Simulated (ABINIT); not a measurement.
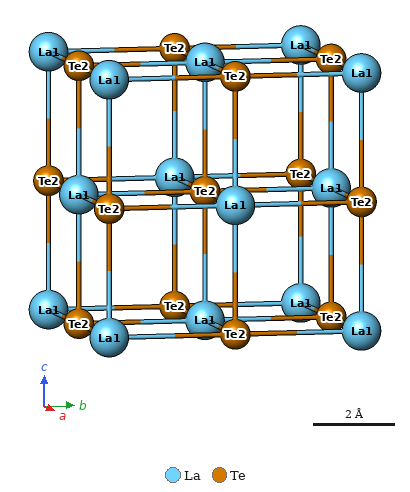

**Figure 1.** The structure (ball-and-stick view of the cell 4 times as large as that of the calculation, set on its symmetry axes, seen slightly off an axis; atoms are numbered from 1 in the order of the input). An atom can appear more than once, as a periodic image. Near neighbours in the periodic cell (some may lie outside the picture): La has 6 Te at 3.22 Å; Te has 6 La at 3.22 Å.

Positron calculation of LaTe (part 1 of 2)

The run: positron calculation of LaTe (Fm-3m, 2 atoms in the cell). Method and program: Kohn-Sham DFT of a periodic cell, PBEsol, JTH PAW PBE v2.0, no spin polarisation (ABINIT 10.8.3).

The structure derives from an entry of the Crystallography Open Database.

## The program's output
```
.Version 10.8.3 of ABINIT
 DATASET    1 : space group Fm -3 m (#225); Bravais cF (face-center cubic)
================================================================================
 Values of the parameters that define the memory need for DATASET  1.
     intxc =       0    ionmov =       0      iscf =      17    lmnmax =      32
     lnmax =       8     mgfft =      30  mpssoang =       4    mqgrid =    3001
     natom =       2  nloc_mem =       2    nspden =       1   nspinor =       1
    nsppol =       1      nsym =      48    n1xccc =       1    ntypat =       2
    occopt =       3   xclevel =       2
       mpw =        1266          nfft =       27000          nkpt =          10
 PAW method is used; the additional fine FFT grid is defined by:
   mgfftf=        45    nfftf =     91125
================================================================================
================================================================================

 DATASET    2 : space group Fm -3 m (#225); Bravais cF (face-center cubic)
================================================================================
 Values of the parameters that define the memory need for DATASET  2.
     intxc =       0    ionmov =       0      iscf =      17    lmnmax =      32
     lnmax =       8     mgfft =      30  mpssoang =       4    mqgrid =    3001
     natom =       2  nloc_mem =       2    nspden =       1   nspinor =       1
    nsppol =       1      nsym =      48    n1xccc =       1    ntypat =       2
    occopt =       2   xclevel =       2
       mpw =         622          nfft =       27000          nkpt =           1
 PAW method is used; the additional fine FFT grid is defined by:
   mgfftf=        45    nfftf =     91125
================================================================================
================================================================================

--------------------------------------------------------------------------------
------------- Echo of variables that govern the present computation ------------
--------------------------------------------------------------------------------
 -outvars: echo values of preprocessed input variables --------
            acell      1.0000000000E+00  1.0000000000E+00  1.0000000000E+00 Bohr
              amu      1.38905500E+02  1.27600000E+02
             ecut      1.50000000E+01 Hartree
           getden1          0
           getden2          1
              ixc     -116133
      ixcpositron1          1
      ixcpositron2         11
           jdtset        1    2
           kptopt1          1
           kptopt2          0
         kptrlatt        5    0    0      0    5    0      0    0    5
          kptrlen1     4.30001439E+01
          kptrlen2     3.00000000E+01
            natom           2
            nband1         16
            nband2          1
           ndtset           2
            ngfft          30      30      30
          ngfftdg          45      45      45
             nkpt1         10
             nkpt2          1
            nline1          4
            nline2         10
           nnsclo1          0
           nnsclo2          2
            nstep          80
             nsym          48
           ntypat           2
           occopt1          3
           occopt2          2
        optforces1          2
        optforces2          0
        optstress1          1
        optstress2          0
        pawecutdg      3.00000000E+01 Hartree
         positron1          0
         positron2          1
           prtden1          1
           prtden2          0
        prtebands           0
           prteig           0
            prtwf           0
            rprim      0.0000000000E+00  6.0811386690E+00  6.0811386690E+00
                       6.0811386690E+00  0.0000000000E+00  6.0811386690E+00
                       6.0811386690E+00  6.0811386690E+00  0.0000000000E+00
           shiftk1     0.00000000E+00  0.00000000E+00  0.00000000E+00
           shiftk2     5.00000000E-01  5.00000000E-01  5.00000000E-01
          spgroup         225
           toldfe1     0.00000000E+00 Hartree
           toldfe2     1.00000000E-07 Hartree
           tolvrs1     1.00000000E-10
           tolvrs2     0.00000000E+00
           tsmear1     1.83747000E-03 Hartree
           tsmear2     1.00000000E-02 Hartree
            typat      1  2
           useylm           1
           xangst      0.0000000000E+00  0.0000000000E+00  0.0000000000E+00
                       3.2179999978E+00  3.2179999978E+00  3.2179999978E+00
            xcart      0.0000000000E+00  0.0000000000E+00  0.0000000000E+00
                       6.0811386690E+00  6.0811386690E+00  6.0811386690E+00
             xred      0.0000000000E+00  0.0000000000E+00  0.0000000000E+00
                       5.0000000000E-01  5.0000000000E-01  5.0000000000E-01
            znucl       57.00000   52.00000

================================================================================

 chkinp: Checking input parameters for consistency, jdtset=   1.

 chkinp: Checking input parameters for consistency, jdtset=   2.

================================================================================
== DATASET  1 ==================================================================

--- !DatasetInfo
iteration_state: {dtset: 1, }
dimensions: {natom: 2, nkpt: 10, mband: 16, nsppol: 1, nspinor: 1, nspden: 1, mpw: 1266, }
cutoff_energies: {ecut:  15.0, pawecutdg:  30.0, }
electrons: {nelect:   1.70000000E+01, charge:   0.00000000E+00, occopt:   3.00000000E+00, tsmear:   1.83747000E-03, }
meta: {optdriver: 0, ionmov: 0, optcell: 0, iscf: 17, paral_kgb: 0, }
...

 Real(R)+Recip(G) space primitive vectors, cartesian coordinates (Bohr,Bohr^-1):
 R(1)=  0.0000000  6.0811387  6.0811387  G(1)= -0.0822214  0.0822214  0.0822214
 R(2)=  6.0811387  0.0000000  6.0811387  G(2)=  0.0822214 -0.0822214  0.0822214
 R(3)=  6.0811387  6.0811387  0.0000000  G(3)=  0.0822214  0.0822214 -0.0822214
 Unit cell volume ucvol=  4.4976403E+02 bohr^3
 Angles (23,13,12)=  6.00000000E+01  6.00000000E+01  6.00000000E+01 degrees

 Coarse grid specifications (used for wave-functions):

 getcut: wavevector=  0.0000  0.0000  0.0000  ngfft=  30  30  30
         ecut(hartree)=     15.000   => boxcut(ratio)=   2.00305

 Fine grid specifications (used for densities):

 getcut: wavevector=  0.0000  0.0000  0.0000  ngfft=  45  45  45
         ecut(hartree)=     30.000   => boxcut(ratio)=   2.07504

--- Pseudopotential description ------------------------------------------------
- pspini: atom type   1  psp file is ./La.GGA_PBE-JTH.xml
 Pseudopotential format is: paw10
 basis_size (lnmax)=  8 (lmn_size= 32), orbitals=   0   0   1   1   2   2   3   3
 Spheres core radius: rc_sph= 2.51647158
 Shapefunction is SIN type: shapef(r)=[sin(pi*r/rshp)/(pi*r/rshp)]**2
 Radius for shape functions =  1.95079210
 Compensation charge density is not taken into account in XC energy/potential

- pspini: atom type   2  psp file is ./Te.GGA_PBE-JTH.xml
 Pseudopotential format is: paw10
 basis_size (lnmax)=  4 (lmn_size=  8), orbitals=   0   0   1   1
 Spheres core radius: rc_sph= 2.31107438
 Shapefunction is SIN type: shapef(r)=[sin(pi*r/rshp)/(pi*r/rshp)]**2
 Radius for shape functions =  2.10488624
 Compensation charge density is not taken into account in XC energy/potential

   2.95314371E+03                                ecore*ucvol(ha*bohr**3)
--------------------------------------------------------------------------------

================================================================================

--- !BeginCycle
iteration_state: {dtset: 1, }
solver: {iscf: 17, nstep: 80, nline: 4, wfoptalg: 10, }
tolerances: {tolvrs: 1.00E-10, }
...

     iter   Etot(hartree)      deltaE(h)  residm     nres2
 ETOT  1  -40.408915643107    -4.041E+01 1.475E-01 3.299E-01
 ETOT  2  -40.481091784924    -7.218E-02 1.585E-02 9.168E-02
 ETOT  3  -40.480881367743     2.104E-04 1.694E-03 1.530E-02
 ETOT  4  -40.480865491977     1.588E-05 1.985E-03 6.542E-04
 ETOT  5  -40.480867592355    -2.100E-06 2.837E-04 7.305E-05
 ETOT  6  -40.480867705051    -1.127E-07 3.366E-04 2.115E-06
 ETOT  7  -40.480867709056    -4.005E-09 1.370E-04 8.036E-07
 ETOT  8  -40.480867710223    -1.167E-09 2.375E-04 8.131E-08
 ETOT  9  -40.480867710153     6.917E-11 8.842E-05 8.971E-09
 ETOT 10  -40.480867710164    -1.041E-11 1.329E-04 6.897E-11

 At SCF step   10       nres2   =  6.90E-11 < tolvrs=  1.00E-10 =>converged.

 Cartesian components of stress tensor (hartree/bohr^3)
  sigma(1 1)=  4.10802380E-05  sigma(3 2)=  0.00000000E+00
  sigma(2 2)=  4.10802380E-05  sigma(3 1)=  0.00000000E+00
  sigma(3 3)=  4.10802380E-05  sigma(2 1)=  0.00000000E+00

--- !ResultsGS
iteration_state: {dtset: 1, }
comment   : Summary of ground state results
lattice_vectors:
- [  0.0000000,   6.0811387,   6.0811387, ]
- [  6.0811387,   0.0000000,   6.0811387, ]
- [  6.0811387,   6.0811387,   0.0000000, ]
lattice_lengths: [   8.60003,    8.60003,    8.60003, ]
lattice_angles: [ 60.000,  60.000,  60.000, ] # degrees, (23, 13, 12)
lattice_volume:   4.4976403E+02
convergence: {deltae: -1.041E-11, res2:  6.897E-11, residm:  1.329E-04, diffor: null, }
etotal    :  -4.04808677E+01
entropy   :   0.00000000E+00
fermie    :  -1.44733784E-02
cartesian_stress_tensor: # hartree/bohr^3
- [  4.10802380E-05,   0.00000000E+00,   0.00000000E+00, ]
- [  0.00000000E+00,   4.10802380E-05,   0.00000000E+00, ]
- [  0.00000000E+00,   0.00000000E+00,   4.10802380E-05, ]
pressure_GPa:  -1.2086E+00
xred      :
- [  0.0000E+00,   0.0000E+00,   0.0000E+00, La]
- [  5.0000E-01,   5.0000E-01,   5.0000E-01, Te]
cartesian_forces: # hartree/bohr
- [ -0.00000000E+00,  -0.00000000E+00,  -0.00000000E+00, ]
- [ -0.00000000E+00,  -0.00000000E+00,  -0.00000000E+00, ]
force_length_stats: {min:   0.00000000E+00, max:   0.00000000E+00, mean:   0.00000000E+00, }
...

 Integrated electronic density in atomic spheres:
 ------------------------------------------------
 Atom  Sphere_radius  Integrated_density
    1        2.51647          7.92117761
    2        2.31107          3.19179346

================================================================================

 ----iterations are completed or convergence reached----

 Mean square residual over all n,k,spin=   17.193E-07; max=  13.286E-05
 reduced coordinates (array xred) for    2 atoms
       0.000000000000      0.000000000000      0.000000000000
       0.500000000000      0.500000000000      0.500000000000
 rms dE/dt=  0.0000E+00; max dE/dt=  0.0000E+00; dE/dt below (all hartree)
    1       0.000000000000      0.000000000000      0.000000000000
    2       0.000000000000      0.000000000000      0.000000000000

 cartesian coordinates (angstrom) at end:
    1      0.00000000000000     0.00000000000000     0.00000000000000
    2      3.21799999779267     3.21799999779267     3.21799999779267

 cartesian forces (hartree/bohr) at end:
    1     -0.00000000000000    -0.00000000000000    -0.00000000000000
    2     -0.00000000000000    -0.00000000000000    -0.00000000000000
 frms,max,avg= 0.0000000E+00 0.0000000E+00   0.000E+00  0.000E+00  0.000E+00 h/b

 cartesian forces (eV/Angstrom) at end:
    1     -0.00000000000000    -0.00000000000000    -0.00000000000000
    2     -0.00000000000000    -0.00000000000000    -0.00000000000000
 frms,max,avg= 0.0000000E+00 0.0000000E+00   0.000E+00  0.000E+00  0.000E+00 e/A
 length scales=  1.000000000000  1.000000000000  1.000000000000 bohr
              =  0.529177210544  0.529177210544  0.529177210544 angstroms
 Fermi (or HOMO) energy (hartree) =  -0.01447   Average Vxc (hartree)=  -0.36517
 Eigenvalues (hartree) for nkpt=  10  k points:
 kpt#   1, nband= 16, wtk=  0.00800, kpt=  0.0000  0.0000  0.0000 (reduced coord)
  -1.24381   -0.64261   -0.64261   -0.64261   -0.46849   -0.09923   -0.09923   -0.09923
  -0.01668   -0.01668   -0.01668    0.00764    0.00764    0.02619    0.04051    0.04258
      occupation numbers for kpt#   1
   2.00000    2.00000    2.00000    2.00000    2.00000    2.00000    2.00000    2.00000
   1.53807    1.53807    1.53807    0.00001    0.00001    0.00000    0.00000    0.00000
 prteigrs : prtvol=0 or 1, do not print more k-points.

--- !EnergyTerms
iteration_state     : {dtset: 1, }
comment             : Components of total free energy in Hartree
kinetic             :  1.22404683721988E+01
hartree             :  4.77322180575262E+00
xc                  : -1.44490800917223E+01
Ewald energy        : -3.55060184221121E+01
psp_core            :  6.56598469257826E+00
local_psp           : -1.40204915328293E+01
PAW spherical_terms : -8.42896148609000E-02
internal            : -4.04802047909948E+01
'-kT*entropy'       : -6.66449474977981E-04
total_energy        : -4.04808712404698E+01
total_energy_eV     : -1.10154062289825E+03
...
```

Time and hardware: the ABINIT run behind this (2 atoms in its input) needed 9.3 s (wall time) on one thread of Intel Xeon 6975P-C (Granite Rapids). Command: `abinit run.abi > log 2>&1`. The host was shared with other jobs.
